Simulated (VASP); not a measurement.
# How the atoms of CeO₂ vibrate

Cerianite (CeO₂) in the cubic space group Fm3̄m; a = 5.508 Å. Drawn are two of the zone-centre modes. The arrows give direction and relative size of each atom's displacement. Modes computed with PBE+U in VASP (10 × 10 × 10 k-points), at the computed lattice constants.

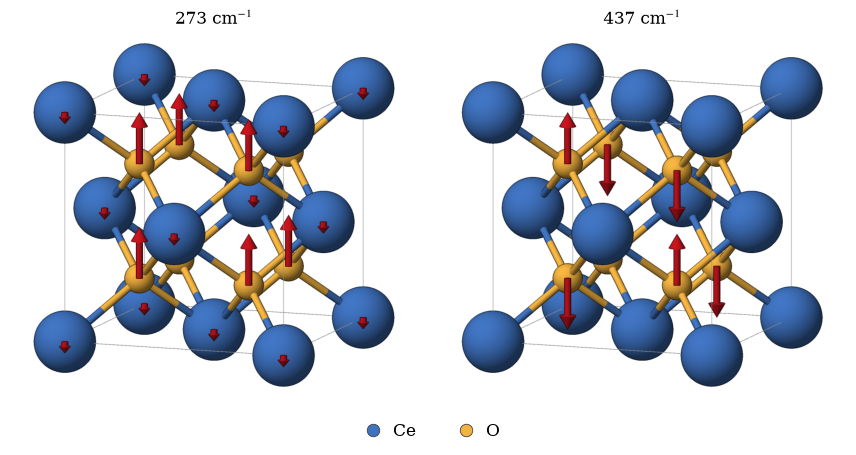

The mode at 273 cm⁻¹ is threefold, so the motion can also point elsewhere; in it O has 81 % of the kinetic energy. The mode at 437 cm⁻¹ is threefold, so the motion can also point elsewhere; in it only O atoms move.

The run is spin-polarised.

Cost of the run (VASP, finite displacements, PBE+U, spin-polarised, CeO2, 3 atoms, k-mesh 10×10×10, cutoff 520 eV): 7.9 min of wall time on 4 MPI ranks of AMD EPYC 7R43 (Zen 3), shared host.
